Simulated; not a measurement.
# AlN (P6_3mc): the host for defect calculations, part 2 of 3

Aim: the runs on the perfect crystal AlN (P6_3mc) that a defect calculation needs first.

Plane-wave PAW DFT, r2SCAN; relaxation of the host's cell and atoms (the session's first sound run).

So far: The starting structure; Host cell relaxation.

**3. Defect free supercell relaxed from its symmetric sites**

This step: plane-wave PAW DFT, r2SCAN; relaxation of the defect-free supercell from its symmetric sites.

System of this step: AlN (P6_3mc). The cell holds 96 atoms: 48 Al and 48 N. Its edges and angles: a = 10.762 Å, b = 10.762 Å, c = 9.957 Å, α = 90.0°, β = 90.0°, γ = 120.0°.

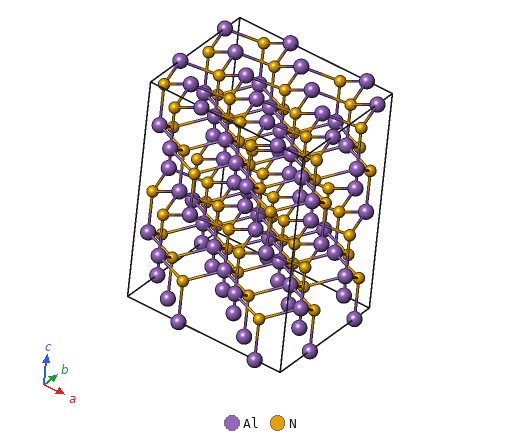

The cell of this step (aluminium purple, nitrogen orange). Some periodic images of atoms are drawn too.

pristine.symmetric/input.yaml reads:

```yaml
crystal:
  lattice:
    - [9.3202209214, 5.3810320579, 0.0]
    - [-9.3202209214, 5.3810320579, 0.0]
    - [0.0, 0.0, 9.9569092595]
  atoms:
    - { symbol: Al, position: [0.0, 0.1666666666, 0.2485912109] }
    - { symbol: Al, position: [0.1666666666, 0.0, 0.2485912109] }
    - { symbol: Al, position: [0.3333333334, 0.3333333334, 0.2485912109] }
    - { symbol: Al, position: [0.0, 0.3333333334, 0.4985912109] }
    - { symbol: Al, position: [0.1666666666, 0.1666666666, 0.4985912109] }
    - { symbol: Al, position: [0.3333333334, 0.0, 0.4985912109] }
    - { symbol: "N", position: [0.0, 0.3333333334, 0.1894087891] }
    - { symbol: "N", position: [0.1666666666, 0.1666666666, 0.1894087891] }
    - { symbol: "N", position: [0.3333333334, 0.0, 0.1894087891] }
    - { symbol: "N", position: [0.0, 0.1666666666, 0.4394087891] }
    - { symbol: "N", position: [0.1666666666, 0.0, 0.4394087891] }
    - { symbol: "N", position: [0.3333333334, 0.3333333334, 0.4394087891] }
    - { symbol: Al, position: [0.0, 0.1666666666, 0.7485912109] }
    - { symbol: Al, position: [0.1666666666, 0.0, 0.7485912109] }
    - { symbol: Al, position: [0.3333333334, 0.3333333334, 0.7485912109] }
    - { symbol: Al, position: [0.0, 0.3333333334, 0.9985912109] }
    - { symbol: Al, position: [0.1666666666, 0.1666666666, 0.9985912109] }
    - { symbol: Al, position: [0.3333333334, 0.0, 0.9985912109] }
    - { symbol: "N", position: [0.0, 0.3333333334, 0.6894087891] }
    - { symbol: "N", position: [0.1666666666, 0.1666666666, 0.6894087891] }
    - { symbol: "N", position: [0.3333333334, 0.0, 0.6894087891] }
    - { symbol: "N", position: [0.0, 0.1666666666, 0.9394087891] }
    - { symbol: "N", position: [0.1666666666, 0.0, 0.9394087891] }
    - { symbol: "N", position: [0.3333333334, 0.3333333334, 0.9394087891] }
    - { symbol: Al, position: [0.0, 0.6666666666, 0.2485912109] }
    - { symbol: Al, position: [0.1666666666, 0.5, 0.2485912109] }
    - { symbol: Al, position: [0.3333333334, 0.8333333333, 0.2485912109] }
    - { symbol: Al, position: [0.0, 0.8333333333, 0.4985912109] }
    - { symbol: Al, position: [0.1666666666, 0.6666666666, 0.4985912109] }
    - { symbol: Al, position: [0.3333333334, 0.5, 0.4985912109] }
    - { symbol: "N", position: [0.0, 0.8333333333, 0.1894087891] }
    - { symbol: "N", position: [0.1666666666, 0.6666666666, 0.1894087891] }
    - { symbol: "N", position: [0.3333333334, 0.5, 0.1894087891] }
    - { symbol: "N", position: [0.0, 0.6666666666, 0.4394087891] }
    - { symbol: "N", position: [0.1666666666, 0.5, 0.4394087891] }
    - { symbol: "N", position: [0.3333333334, 0.8333333333, 0.4394087891] }
    - { symbol: Al, position: [0.0, 0.6666666666, 0.7485912109] }
    - { symbol: Al, position: [0.1666666666, 0.5, 0.7485912109] }
    - { symbol: Al, position: [0.3333333334, 0.8333333333, 0.7485912109] }
    - { symbol: Al, position: [0.0, 0.8333333333, 0.9985912109] }
    - { symbol: Al, position: [0.1666666666, 0.6666666666, 0.9985912109] }
    - { symbol: Al, position: [0.3333333334, 0.5, 0.9985912109] }
    - { symbol: "N", position: [0.0, 0.8333333333, 0.6894087891] }
    - { symbol: "N", position: [0.1666666666, 0.6666666666, 0.6894087891] }
    - { symbol: "N", position: [0.3333333334, 0.5, 0.6894087891] }
    - { symbol: "N", position: [0.0, 0.6666666666, 0.9394087891] }
    - { symbol: "N", position: [0.1666666666, 0.5, 0.9394087891] }
    - { symbol: "N", position: [0.3333333334, 0.8333333333, 0.9394087891] }
    - { symbol: Al, position: [0.5, 0.1666666666, 0.2485912109] }
    - { symbol: Al, position: [0.6666666666, 0.0, 0.2485912109] }
    - { symbol: Al, position: [0.8333333333, 0.3333333334, 0.2485912109] }
    - { symbol: Al, position: [0.5, 0.3333333334, 0.4985912109] }
    - { symbol: Al, position: [0.6666666666, 0.1666666666, 0.4985912109] }
    - { symbol: Al, position: [0.8333333333, 0.0, 0.4985912109] }
    - { symbol: "N", position: [0.5, 0.3333333334, 0.1894087891] }
    - { symbol: "N", position: [0.6666666666, 0.1666666666, 0.1894087891] }
    - { symbol: "N", position: [0.8333333333, 0.0, 0.1894087891] }
    - { symbol: "N", position: [0.5, 0.1666666666, 0.4394087891] }
    - { symbol: "N", position: [0.6666666666, 0.0, 0.4394087891] }
    - { symbol: "N", position: [0.8333333333, 0.3333333334, 0.4394087891] }
    - { symbol: Al, position: [0.5, 0.1666666666, 0.7485912109] }
    - { symbol: Al, position: [0.6666666666, 0.0, 0.7485912109] }
    - { symbol: Al, position: [0.8333333333, 0.3333333334, 0.7485912109] }
    - { symbol: Al, position: [0.5, 0.3333333334, 0.9985912109] }
    - { symbol: Al, position: [0.6666666666, 0.1666666666, 0.9985912109] }
    - { symbol: Al, position: [0.8333333333, 0.0, 0.9985912109] }
    - { symbol: "N", position: [0.5, 0.3333333334, 0.6894087891] }
    - { symbol: "N", position: [0.6666666666, 0.1666666666, 0.6894087891] }
    - { symbol: "N", position: [0.8333333333, 0.0, 0.6894087891] }
    - { symbol: "N", position: [0.5, 0.1666666666, 0.9394087891] }
    - { symbol: "N", position: [0.6666666666, 0.0, 0.9394087891] }
    - { symbol: "N", position: [0.8333333333, 0.3333333334, 0.9394087891] }
    - { symbol: Al, position: [0.5, 0.6666666666, 0.2485912109] }
    - { symbol: Al, position: [0.6666666666, 0.5, 0.2485912109] }
    - { symbol: Al, position: [0.8333333333, 0.8333333333, 0.2485912109] }
    - { symbol: Al, position: [0.5, 0.8333333333, 0.4985912109] }
    - { symbol: Al, position: [0.6666666666, 0.6666666666, 0.4985912109] }
    - { symbol: Al, position: [0.8333333333, 0.5, 0.4985912109] }
    - { symbol: "N", position: [0.5, 0.8333333333, 0.1894087891] }
    - { symbol: "N", position: [0.6666666666, 0.6666666666, 0.1894087891] }
    - { symbol: "N", position: [0.8333333333, 0.5, 0.1894087891] }
    - { symbol: "N", position: [0.5, 0.6666666666, 0.4394087891] }
    - { symbol: "N", position: [0.6666666666, 0.5, 0.4394087891] }
    - { symbol: "N", position: [0.8333333333, 0.8333333333, 0.4394087891] }
    - { symbol: Al, position: [0.5, 0.6666666666, 0.7485912109] }
    - { symbol: Al, position: [0.6666666666, 0.5, 0.7485912109] }
    - { symbol: Al, position: [0.8333333333, 0.8333333333, 0.7485912109] }
    - { symbol: Al, position: [0.5, 0.8333333333, 0.9985912109] }
    - { symbol: Al, position: [0.6666666666, 0.6666666666, 0.9985912109] }
    - { symbol: Al, position: [0.8333333333, 0.5, 0.9985912109] }
    - { symbol: "N", position: [0.5, 0.8333333333, 0.6894087891] }
    - { symbol: "N", position: [0.6666666666, 0.6666666666, 0.6894087891] }
    - { symbol: "N", position: [0.8333333333, 0.5, 0.6894087891] }
    - { symbol: "N", position: [0.5, 0.6666666666, 0.9394087891] }
    - { symbol: "N", position: [0.6666666666, 0.5, 0.9394087891] }
    - { symbol: "N", position: [0.8333333333, 0.8333333333, 0.9394087891] }
basis:
  ecutwfc: 500
  xc_grid: 2
hamiltonian:
  xc: r2scan
kpoints:
  mp_grid: { grid: [1, 1, 1] }
scf:
  occupations: { method: fermi_dirac, width: 0.01 }
  max_iter: 80
output:
  forces: true
relax:
  f_tol: 0.01
  max_steps: 60
  escape_saddle: false
checkpoint:
  write: "../pristine.symmetric.run"
  compress: false
  write_wavefunctions: false
  write_every: 100000
```

Run with:

```sh
$ dft run input.yaml --threads 4 --pin off --max-ram 7536MiB --backend cpu --events-out ev --progress --plain --runs-dir out
```

Numbers of over 12 decimals in the logs are rounded to 6 here.

The program printed:

```text
[...]
Crystal: 96 atoms, lattice volume = 998.726 Å³
Basis set: ecut = 500 eV, 25387 PW (Γ), exchange–correlation on 160×160×150 points (8 copies of the dense FFT grid, shifted against one another)
Bands: 288, of which v1, the nominal top of the filled ones, is band 192 counted from 1 (191 counted from 0)
Symmetry: 288 space group operations
[...]
k-points: 1
[...]
SCF iter   1: F=—  HF=-44563.479800 eV  |F-HF|=—  |Δ(HF+E_count)|=         —  Δρ=6.87e-3  dr2=4.73e-1  dr2_τ=7.61e0  ethr=1.77e-3  ⟨swp⟩=6.0  Hψ=1321  notcnv=0  defer=27
[...]
SCF iter   3: F=—  HF=-44566.901314 eV  |F-HF|=—  |Δ(HF+E_count)|=   2.91e-2  Δρ=1.13e-3  dr2=1.13e-2  dr2_τ=7.30e-4  ethr=4.99e-5  ⟨swp⟩=3.0  Hψ=355  notcnv=0  defer=21
automatic band count: iteration 3 solves 222 bands in place of 288: the levels show a gap, and the empty bands left out lie too high to hold charge; the band table lists the bands solved (type scf.n_extra_bands for more)
SCF iter   4: F=—  HF=-44566.901143 eV  |F-HF|=—  |Δ(HF+E_count)|=   1.71e-4  Δρ=3.07e-4  dr2=1.15e-3  dr2_τ=8.31e-5  ethr=2.94e-6  ⟨swp⟩=2.0  Hψ=401  notcnv=0  defer=21
[...]
SCF iter   6: F=-44566.901297 eV  HF=-44566.901296 eV  |F-HF|=3.22e-7  |Δ(HF+E_count)|=   4.44e-6  Δρ=1.36e-5  dr2=1.17e-6  dr2_τ=8.39e-8  ethr=6.51e-10  ⟨swp⟩=2.0  Hψ=787  notcnv=0
SCF 1 converged in 6 iterations: F = -44566.901297 eV  dr2 = 1.17e-6
[...]
relax step   1: F+E_penalty+E_count = -44566.90129660 eV  Δ(F+E_penalty+E_count) = +0.000e0 eV  max|allowed force component| = 7.541e-3 eV/Å  Δτ_max = 0.0000 Å  (6 SCF iters, dr2 threshold 2.50e-6 eV, accepted)
[...]
SCF iter   3: F=-44566.901297 eV  HF=-44566.901297 eV  |F-HF|=3.61e-9  |Δ(HF+E_count)|=   1.74e-7  Δρ=1.50e-6  dr2=1.58e-8  dr2_τ=5.39e-9  ethr=2.60e-11  ⟨swp⟩=1.0  Hψ=683  notcnv=0
SCF 2 converged in 3 iterations: F = -44566.901297 eV  dr2 = 1.58e-8
relax step   2: F+E_penalty+E_count = -44566.90129667 eV  Δ(F+E_penalty+E_count) = -7.043e-8 eV  max|allowed force component| = 7.527e-3 eV/Å  Δτ_max = 0.0000 Å  (3 SCF iters, accepted)
[...]
SCF iter   2: F=-44566.901297 eV  HF=-44566.901297 eV  |F-HF|=1.63e-9  |Δ(HF+E_count)|=  3.20e-10  Δρ=5.15e-7  dr2=2.02e-9  dr2_τ=3.29e-10  ethr=4.15e-12  ⟨swp⟩=3.0  Hψ=620  notcnv=0
SCF 3 converged in 2 iterations: F = -44566.901297 eV  dr2 = 2.02e-9
SCF converged after 2 iterations
Free energy (F): -44566.901297 eV
[...]
Internal energy: -44566.901297 eV  (E = F + TS)
E sigma→0 (E₀):  -44566.901297 eV
Fermi energy:    9.373025 eV
[...]
--- Forces (eV/Å), atoms counted from 1 ---
  atom   1  Al    -0.00000000     0.00000000    -0.00736192
  atom   2  Al    -0.00000000     0.00000000    -0.00736192
  atom   3  Al    -0.00000000     0.00000000    -0.00736192
  atom   4  Al     0.00000000    -0.00000000    -0.00736192
  atom   5  Al     0.00000000     0.00000000    -0.00736192
  atom   6  Al     0.00000000    -0.00000000    -0.00736192
  atom   7  N     -0.00000000    -0.00000000     0.00769158
  atom   8  N     -0.00000000     0.00000000     0.00769158
  atom   9  N     -0.00000000     0.00000000     0.00769158
  atom  10  N      0.00000000    -0.00000000     0.00769158
  atom  11  N      0.00000000    -0.00000000     0.00769158
  atom  12  N      0.00000000    -0.00000000     0.00769158
  atom  13  Al    -0.00000000     0.00000000    -0.00736192
  atom  14  Al    -0.00000000     0.00000000    -0.00736192
  atom  15  Al    -0.00000000     0.00000000    -0.00736192
  atom  16  Al     0.00000000    -0.00000000    -0.00736192
  atom  17  Al     0.00000000     0.00000000    -0.00736192
  atom  18  Al     0.00000000    -0.00000000    -0.00736192
  atom  19  N     -0.00000000     0.00000000     0.00769158
  atom  20  N     -0.00000000     0.00000000     0.00769158
  atom  21  N     -0.00000000    -0.00000000     0.00769158
  atom  22  N      0.00000000    -0.00000000     0.00769158
  atom  23  N      0.00000000    -0.00000000     0.00769158
  atom  24  N      0.00000000    -0.00000000     0.00769158
  atom  25  Al    -0.00000000    -0.00000000    -0.00736192
  atom  26  Al    -0.00000000    -0.00000000    -0.00736192
  atom  27  Al    -0.00000000     0.00000000    -0.00736192
  atom  28  Al     0.00000000    -0.00000000    -0.00736192
  atom  29  Al     0.00000000     0.00000000    -0.00736192
  atom  30  Al     0.00000000    -0.00000000    -0.00736192
  atom  31  N     -0.00000000    -0.00000000     0.00769158
  atom  32  N     -0.00000000     0.00000000     0.00769158
  atom  33  N     -0.00000000     0.00000000     0.00769158
  atom  34  N      0.00000000    -0.00000000     0.00769158
  atom  35  N      0.00000000     0.00000000     0.00769158
  atom  36  N      0.00000000     0.00000000     0.00769158
  atom  37  Al    -0.00000000     0.00000000    -0.00736192
  atom  38  Al    -0.00000000     0.00000000    -0.00736192
  atom  39  Al    -0.00000000     0.00000000    -0.00736192
  atom  40  Al     0.00000000     0.00000000    -0.00736192
[...]
atom  85  Al    -0.00000000    -0.00000000    -0.00736192
  atom  86  Al    -0.00000000     0.00000000    -0.00736192
  atom  87  Al    -0.00000000     0.00000000    -0.00736192
  atom  88  Al     0.00000000    -0.00000000    -0.00736192
  atom  89  Al     0.00000000     0.00000000    -0.00736192
  atom  90  Al     0.00000000    -0.00000000    -0.00736192
  atom  91  N     -0.00000000    -0.00000000     0.00769158
  atom  92  N     -0.00000000    -0.00000000     0.00769158
  atom  93  N     -0.00000000    -0.00000000     0.00769158
  atom  94  N      0.00000000    -0.00000000     0.00769158
  atom  95  N      0.00000000     0.00000000     0.00769158
  atom  96  N      0.00000000     0.00000000     0.00769158
  max |Σ_I F_I| component: 1.58e-2 eV/Å
--- Relaxed structure (2 steps of the walk, 2 accepted, 0 SCFs on fresh bases) ---
  F+E_penalty+E_count = -44566.90129667 eV   max|allowed force component| = 7.527e-3 eV/Å
  atoms:
    - { symbol: Al, position: [0.0, 0.166667, 0.2485912109] }
    - { symbol: Al, position: [0.166667, -1.3877787807814457e-17, 0.2485912109] }
    - { symbol: Al, position: [0.333333, 0.333333, 0.2485912109] }
    - { symbol: Al, position: [0.0, 0.333333, 0.498591] }
    - { symbol: Al, position: [0.166667, 0.166667, 0.498591] }
    - { symbol: Al, position: [0.333333, 0.0, 0.498591] }
    - { symbol: N, position: [0.0, 0.333333, 0.1894087891] }
    - { symbol: N, position: [0.166667, 0.166667, 0.1894087891] }
    - { symbol: N, position: [0.333333, 0.0, 0.1894087891] }
    - { symbol: N, position: [0.0, 0.166667, 0.4394087891] }
    - { symbol: N, position: [0.166667, -1.3877787807814457e-17, 0.4394087891] }
    - { symbol: N, position: [0.333333, 0.333333, 0.4394087891] }
    - { symbol: Al, position: [0.0, 0.166667, 0.7485912109] }
    - { symbol: Al, position: [0.166667, -1.3877787807814457e-17, 0.7485912109] }
    - { symbol: Al, position: [0.333333, 0.333333, 0.7485912109] }
    - { symbol: Al, position: [0.0, 0.333333, 0.9985912109] }
    - { symbol: Al, position: [0.166667, 0.166667, 0.9985912109] }
    - { symbol: Al, position: [0.333333, 0.0, 0.9985912109] }
    - { symbol: N, position: [0.0, 0.333333, 0.6894087891] }
    - { symbol: N, position: [0.166667, 0.166667, 0.6894087891] }
    - { symbol: N, position: [0.333333, 0.0, 0.6894087891] }
    - { symbol: N, position: [0.0, 0.166667, 0.9394087891] }
    - { symbol: N, position: [0.166667, -1.3877787807814457e-17, 0.9394087891] }
    - { symbol: N, position: [0.333333, 0.333333, 0.9394087891] }
    - { symbol: Al, position: [0.0, 0.666667, 0.2485912109] }
    - { symbol: Al, position: [0.166667, 0.5, 0.2485912109] }
    - { symbol: Al, position: [0.333333, 0.833333, 0.2485912109] }
    - { symbol: Al, position: [0.0, 0.833333, 0.498591] }
    - { symbol: Al, position: [0.166667, 0.666667, 0.498591] }
    - { symbol: Al, position: [0.333333, 0.5, 0.498591] }
    - { symbol: N, position: [0.0, 0.833333, 0.1894087891] }
    - { symbol: N, position: [0.166667, 0.666667, 0.1894087891] }
    - { symbol: N, position: [0.333333, 0.5, 0.1894087891] }
    - { symbol: N, position: [0.0, 0.666667, 0.4394087891] }
    - { symbol: N, position: [0.166667, 0.5, 0.4394087891] }
    - { symbol: N, position: [0.333333, 0.833333, 0.4394087891] }
    - { symbol: Al, position: [0.0, 0.666667, 0.7485912109] }
    - { symbol: Al, position: [0.166667, 0.5, 0.7485912109] }
    - { symbol: Al, position: [0.333333, 0.833333, 0.7485912109] }
    - { symbol: Al, position: [0.0, 0.833333, 0.9985912109] }
    - { symbol: Al, position: [0.166667, 0.666667, 0.9985912109] }
    - { symbol: Al, position: [0.333333, 0.5, 0.9985912109] }
    - { symbol: N, position: [0.0, 0.833333, 0.6894087891] }
    - { symbol: N, position: [0.166667, 0.666667, 0.6894087891] }
    - { symbol: N, position: [0.333333, 0.5, 0.6894087891] }
    - { symbol: N, position: [0.0, 0.666667, 0.9394087891] }
    - { symbol: N, position: [0.166667, 0.5, 0.9394087891] }
    - { symbol: N, position: [0.333333, 0.833333, 0.9394087891] }
    - { symbol: Al, position: [0.5, 0.166667, 0.2485912109] }
    - { symbol: Al, position: [0.666667, 0.0, 0.2485912109] }
    - { symbol: Al, position: [0.833333, 0.333333, 0.2485912109] }
    - { symbol: Al, position: [0.5, 0.333333, 0.498591] }
    - { symbol: Al, position: [0.666667, 0.166667, 0.498591] }
    - { symbol: Al, position: [0.833333, 0.0, 0.498591] }
    - { symbol: N, position: [0.5, 0.333333, 0.1894087891] }
    - { symbol: N, position: [0.666667, 0.166667, 0.1894087891] }
    - { symbol: N, position: [0.833333, 0.0, 0.1894087891] }
    - { symbol: N, position: [0.5, 0.166667, 0.4394087891] }
    - { symbol: N, position: [0.666667, 0.0, 0.4394087891] }
    - { symbol: N, position: [0.833333, 0.333333, 0.4394087891] }
    - { symbol: Al, position: [0.5, 0.166667, 0.7485912109] }
    - { symbol: Al, position: [0.666667, 0.0, 0.7485912109] }
    - { symbol: Al, position: [0.833333, 0.333333, 0.7485912109] }
    - { symbol: Al, position: [0.5, 0.333333, 0.9985912109] }
    - { symbol: Al, position: [0.666667, 0.166667, 0.9985912109] }
    - { symbol: Al, position: [0.833333, 0.0, 0.9985912109] }
    - { symbol: N, position: [0.5, 0.333333, 0.6894087891] }
    - { symbol: N, position: [0.666667, 0.166667, 0.6894087891] }
    - { symbol: N, position: [0.833333, 0.0, 0.6894087891] }
    - { symbol: N, position: [0.5, 0.166667, 0.9394087891] }
    - { symbol: N, position: [0.666667, 0.0, 0.9394087891] }
    - { symbol: N, position: [0.833333, 0.333333, 0.9394087891] }
    - { symbol: Al, position: [0.500000, 0.666667, 0.2485912109] }
    - { symbol: Al, position: [0.666667, 0.500000, 0.2485912109] }
    - { symbol: Al, position: [0.833333, 0.833333, 0.2485912109] }
    - { symbol: Al, position: [0.5, 0.833333, 0.498591] }
    - { symbol: Al, position: [0.666667, 0.666667, 0.498591] }
    - { symbol: Al, position: [0.833333, 0.5, 0.498591] }
    - { symbol: N, position: [0.5, 0.833333, 0.1894087891] }
    - { symbol: N, position: [0.666667, 0.666667, 0.1894087891] }
    - { symbol: N, position: [0.833333, 0.5, 0.1894087891] }
    - { symbol: N, position: [0.500000, 0.666667, 0.4394087891] }
    - { symbol: N, position: [0.666667, 0.500000, 0.4394087891] }
    - { symbol: N, position: [0.833333, 0.833333, 0.4394087891] }
    - { symbol: Al, position: [0.500000, 0.666667, 0.7485912109] }
    - { symbol: Al, position: [0.666667, 0.500000, 0.7485912109] }
    - { symbol: Al, position: [0.833333, 0.833333, 0.7485912109] }
    - { symbol: Al, position: [0.5, 0.833333, 0.9985912109] }
    - { symbol: Al, position: [0.666667, 0.666667, 0.9985912109] }
    - { symbol: Al, position: [0.833333, 0.5, 0.9985912109] }
    - { symbol: N, position: [0.5, 0.833333, 0.6894087891] }
    - { symbol: N, position: [0.666667, 0.666667, 0.6894087891] }
    - { symbol: N, position: [0.833333, 0.5, 0.6894087891] }
    - { symbol: N, position: [0.500000, 0.666667, 0.9394087891] }
    - { symbol: N, position: [0.666667, 0.500000, 0.9394087891] }
    - { symbol: N, position: [0.833333, 0.833333, 0.9394087891] }
```

It took 9.8 s on 4 threads of Intel Xeon Platinum 8488C (Sapphire Rapids), shared host; peak memory 1.6 GiB.

Hardly anything moved in the relaxation; the energy changed by under 0.2 meV an atom.

(Continued in part 3 of 3.)

[Logs are printed without paths, hosts, clocks, repeated set-up lines and the standing remarks that a program may print on its own settings, such as how far it seeks lower states.]

[Hosts, paths, dates, database ids (printed as entryN), source tags and the programs' standing remarks are cut or masked in the printed files.]

[Runs of the host that timed out are not shown.]

[For some hosts the program warned that the k-mesh of the response run may be too coarse for force constants and the static dielectric constant; such warnings are not always shown.]
